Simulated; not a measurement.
# V_Rh in MgRh2O4 (Fd-3m), charge −1, part 2 of 2

How does the lattice of MgRh2O4 (Fd-3m) respond to V_Rh at charge −1, and which states lie at the filling edge? The model is a cell of 56 host atoms with 1 Rh taken out.

Plane-wave PAW DFT, PBEsol; relaxation and single points of a defect supercell at fixed charge in a uniform background.

So far: Starting point; Relaxing the atoms, PBEsol.

### Step 3. Single point

Level of this step: plane-wave PAW DFT, PBEsol; single point of a charged defect supercell on the structure relaxed with PBEsol.

This run also reports how far each state near the gap is spread.

qm1.point/input.yaml

```yaml
crystal:
  checkpoint: "../qm1.relax.run"
  host: checkpoint
total_charge: -1
basis:
  ecutwfc: 420
  xc_grid: 2
hamiltonian:
  xc: pbesol
kpoints:
  mp_grid: { grid: [1, 1, 1] }
scf:
  occupations: { method: fermi_dirac, width: 0.01 }
  max_iter: 60
output:
  forces: true
  eigenvalues: true
  charged_corrections:
    epsilon: 7.23
    static_epsilon: 10.77
    defect_position: [0.375, 0.125, 0.375]
  eigenstates: { localisation: true }
  populations: true
  band_densities: [{ bands: [v1, v1] }, { bands: [c1, c1] }]
  write_density: true
  write_potential: true
  volumetric_format: npy
checkpoint:
  read: "../qm1.relax.run"
  write: "../qm1.point.run"
  compress: false
  write_wavefunctions: false
  write_every: 100000
```

Launch:

```
$ dft run input.yaml --threads 4 --pin off --max-ram 6594MiB --backend cpu --events-out ev --progress --plain --runs-dir out
```

Numbers of over 12 decimals in the logs are rounded to 6 here.

The program printed:

```text
[...]
crystal.checkpoint: the structure is that of <dir>, a `relax` run, at its step 5: its result, under pbesol at a charge of -1 e; 55 atoms read, 0 with a starting moment; crystal.structure_sha256 for this input is
[...]
Crystal: 55 atoms, lattice volume = 619.914 Å³
Basis set: ecut = 420 eV, 12149 PW (Γ), exchange–correlation on 120×120×120 points (8 copies of the dense FFT grid, shifted against one another)
Bands: 319, of which v1, the nominal top of the filled ones, is band 264 counted from 1 (263 counted from 0)
Symmetry: 1 space group operations
[...]
k-points: 1
[...]
SCF iter   3: F=-128301.760089 eV  HF=-128301.760089 eV  |F-HF|=1.43e-8  |Δ(HF+E_count)|=   2.91e-8  Δρ=4.42e-6  dr2=6.63e-8  ethr=1.89e-11  ⟨swp⟩=7.0  Hψ=1835  notcnv=0
SCF 1 converged in 3 iterations: F = -128301.760089 eV  dr2 = 6.63e-8
[...]
SCF converged after 3 iterations
Free energy (F): -128301.760089 eV
[...]
Internal energy: -128301.760089 eV  (E = F + TS)
E sigma→0 (E₀):  -128301.760089 eV
Fermi energy:    11.842436 eV
[...]
--- Forces (eV/Å), atoms counted from 1 ---
  atom   1  Mg    -0.00435279     0.00312998    -0.00759512
  atom   2  Mg    -0.00493080     0.00331981    -0.00578288
  [... 6 atoms left out ...]
  atom   9  Rh     0.01679204    -0.01393087     0.01124234
  [... 6 atoms left out ...]
  atom  16  Rh     0.00963901    -0.01072300     0.00962370
  [... 2 atoms left out ...]
  atom  19  Rh    -0.00938490     0.01498279    -0.01638431
  atom  20  Rh     0.01685080    -0.01581558     0.01195478
  [... 7 atoms left out ...]
  atom  28  O      0.00438099     0.00580058    -0.00892812
  [... 3 atoms left out ...]
  atom  32  O     -0.00534181    -0.00542557    -0.00783547
  [... 3 atoms left out ...]
  atom  36  O     -0.00983790     0.00795566     0.00744526
  [... 4 atoms left out ...]
  atom  41  O      0.00628276     0.00723434     0.00558488
  [... 2 atoms left out ...]
  atom  44  O      0.00721177    -0.00556115    -0.00666417
  [... 9 atoms left out ...]
  atom  54  O     -0.00914691    -0.00955732     0.01012655
  [... 1 atom left out ...]
  max |Σ_I F_I| component: 7.13e-6 eV/Å
--- Charged-cell corrections in eV (Makov–Payne, q = -1.000 e, ε = 7.230 of the electrons, 10.770 with the ions) ---
[...]
E_corr1          = +0.331369  (monopole, q²α_M/2εL)
  F Makov-Payne    = n/a  (the rows are of the electrons' constant alone; dft place-levels tells what screens the charge)
[...]
--- Band table (eV) ---
[...]
--- Löwdin populations: 55 sites ---
  site symbol       q [e]
     0     Mg      8.4077
     1     Mg      8.4077
  [... 6 atoms left out ...]
     8     Rh     15.9279
  [... 6 atoms left out ...]
    15     Rh     15.9276
  [... 2 atoms left out ...]
    18     Rh     15.9279
    19     Rh     15.9280
  [... 7 atoms left out ...]
    27      O      6.8273
  [... 3 atoms left out ...]
    31      O      6.8273
  [... 3 atoms left out ...]
    35      O      6.8275
  [... 4 atoms left out ...]
    40      O      6.8273
  [... 2 atoms left out ...]
    43      O      6.8273
  [... 9 atoms left out ...]
    53      O      6.8275
  [... 1 atom left out ...]
  spilling = 0.004624 (of n_electrons = 528.000000)
--- Band densities, each state counted as filled ---
  window                                       electrons  max residual (eV)  cut levels
  bands: [v1, v1]                               2.000000             1.6e-9           0
  bands: [c1, c1]                               2.000000             2.2e-5           0
```

The job ended after 4.3 s (4 threads of Arm Neoverse V2, shared host; peak memory 0.85 GiB; 15 s of CPU time).

Reading the cycles: dr2 is the Hartree energy of the density residual (eV), the measure of convergence; HF is the Harris–Foulkes estimate of the energy, which meets the free energy F at convergence.

States next to the filling edge at the first k-point, on the run's own zero (eigenstates.tsv). The participation number counts the atoms that a state is spread over, of 55; bands count from 0.

```tsv
spin	band	energy (eV)	occupation	participation	largest share on	share
both	258	11.366	2.00	18.2	Rh12	0.13
both	259	11.366	2.00	18.2	Rh17	0.10
both	260	11.405	2.00	15.3	Rh15	0.19
both	261	11.406	2.00	15.3	Rh13	0.15
both	262	11.414	2.00	17.7	Rh14	0.12
both	263	11.646	2.00	14.0	Rh9	0.10
both	264	12.039	0.00	16.4	Rh10	0.08
both	265	12.475	0.00	28.9	Rh11	0.06
both	266	12.502	0.00	24.9	Rh13	0.09
both	267	12.659	0.00	31.6	Rh16	0.06
both	268	12.659	0.00	31.6	Rh17	0.06
```

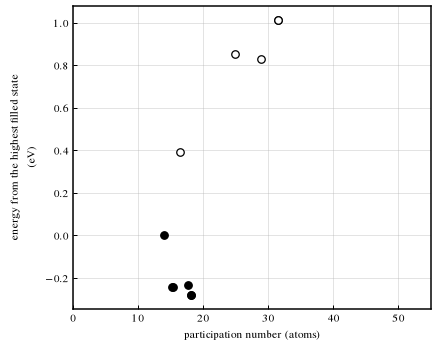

States next to the filling edge at the first k-point: energy against spread. Filled marks are occupied, open marks empty.

Under PBEsol at the zone centre alone, the highest filled state is spread over 14 of 55 atoms, and the lowest empty one, 0.39 eV above it, is spread over 16 of 55 atoms.

Löwdin populations of the atoms near the centre, and their excess over far atoms of the same element, which can also hold differences between inequivalent host sites (the log counts sites from 0):

```tsv
atom	distance from the centre (Å)	electrons	excess
O36	2.24	6.827	-0.001
O54	2.25	6.827	-0.001
O32	2.25	6.827	-0.001
O41	2.25	6.827	-0.001
O28	2.26	6.827	-0.001
O44	2.26	6.827	-0.001
Rh9	2.98	15.928	-0.110
Rh20	2.98	15.928	-0.109
```

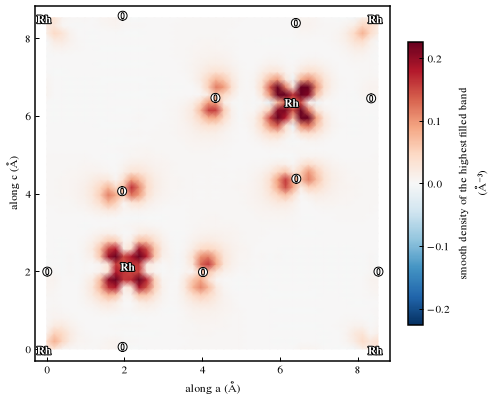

Smooth density of the highest filled band in the ac plane at fractional y = 0.125, through the centre, with atoms of Rh and O within 0.45 Å of it.

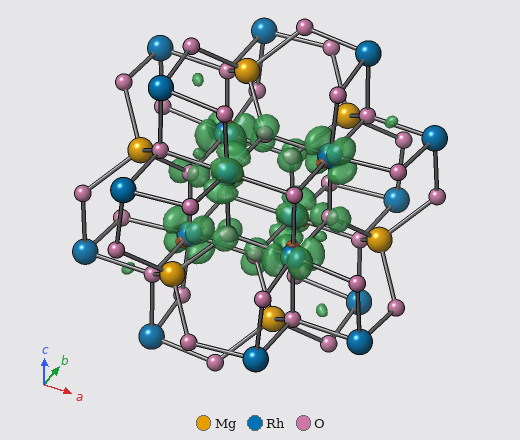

Surfaces of smooth density of the highest filled band = ±0.054 Å⁻³, which hold about 50 % of the integral of its size. The two colours are the two signs. Atoms within 5.5 Å of the centre are drawn.

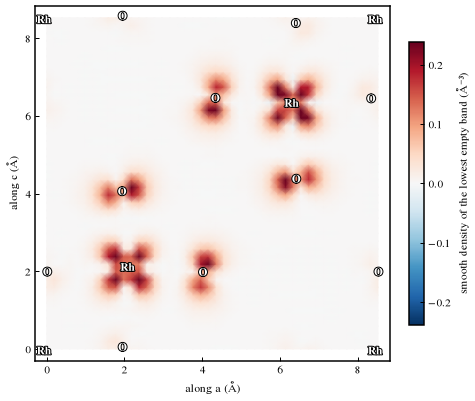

Smooth density of the lowest empty band in the ac plane at fractional y = 0.125, through the centre, with atoms of Rh and O within 0.45 Å of it.

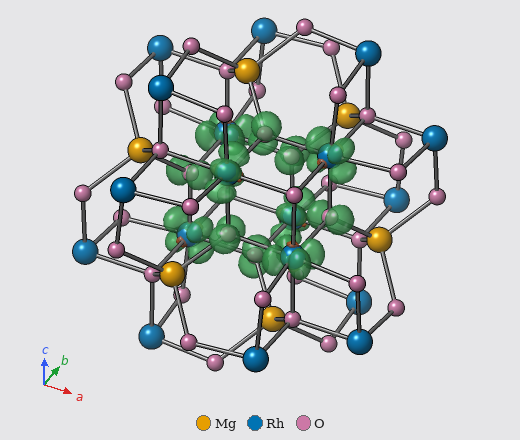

Surfaces of smooth density of the lowest empty band = ±0.054 Å⁻³, which hold about 50 % of the integral of its size. The two colours are the two signs. Atoms within 5.5 Å of the centre are drawn.

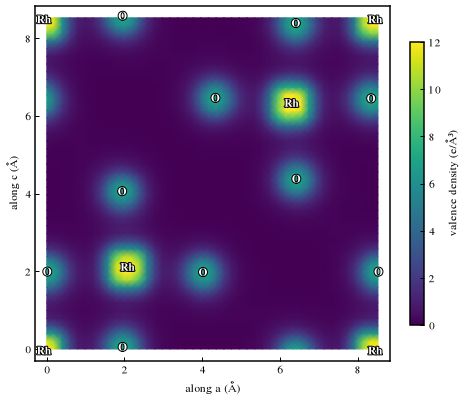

Valence density in the ac plane at fractional y = 0.125, through the centre, with atoms of Rh and O within 0.45 Å of it. It is the smooth field of the valence electrons, not physical close to the nuclei.

From the caveats of place-levels on the PBEsol run of this state at the zone centre alone, each cut to its opening words:

- charge −1: how wide its charge is, is not read beside other atoms or cores, and a band state would take no correction
- charge −1: its only k-point is the zone centre, where a defect's energies can be off by tenths of an eV or more

### Step 4. Summary of results

```json
{"charge": "−1", "total moment": "none, the run has no spin polarisation", "energy gained in the first finished relaxation of this state as set up": "3.46 eV, from the randomly displaced start", "largest displacement from the ideal sites": "0.22 Å", "atoms nearest to the centre": "O 2.24, O 2.25, O 2.25, O 2.25, O 2.26, O 2.26 Å", "correction by place-levels, image charge and alignment (PBEsol)": "0.85 eV", "highest filled state at the first k-point": "spread over 14 of 55 atoms", "lowest empty state at the first k-point": "0.39 eV above it, spread over 16 of 55 atoms"}
```

In words: At charge −1 the cell relaxes by 3.46 eV from its start (a figure that depends in part on that start) in its first finished relaxation; after the last one (PBEsol) atoms stand up to 0.22 Å from the ideal sites; at the first k-point the highest filled state is spread over 14 of 55 atoms and the lowest empty one lies 0.39 eV above it. place-levels (PBEsol) holds charge −1 at 0 μB (lowest) and 2 μB (0.21 eV over the lowest), and puts (0/−1) at 0.28 eV and (−1/−2) at 1.05 eV above the valence top, with a gap of 1.05 eV. The energy fell by 3.460 eV from the randomly displaced start; against the sites as typed, O44 ends farthest off, by 0.22 Å, once the mean shift is taken out. Keep in mind: sampling at the zone centre alone can move energies of charged and open-shell states by tenths of an eV or more in cells of this size; the images are only 8.5 Å apart; PBEsol makes the gap too small and tends to spread out bound carriers; spin–orbit coupling, which can matter with heavy atoms, is left out.

[Logs are printed without paths, hosts, clocks, repeated set-up lines and the standing remarks that a program may print on its own settings, such as how far it seeks lower states.]

[Hosts, paths, dates, database ids (printed as entryN), source tags and the programs' standing remarks are cut or masked in the printed files.]

[A defect's name tells the site on which it was built; relaxed atoms can leave that site.]

[For some hosts the program warned that the k-mesh of the response run may be too coarse for force constants and the static dielectric constant; such warnings are not shown here.]
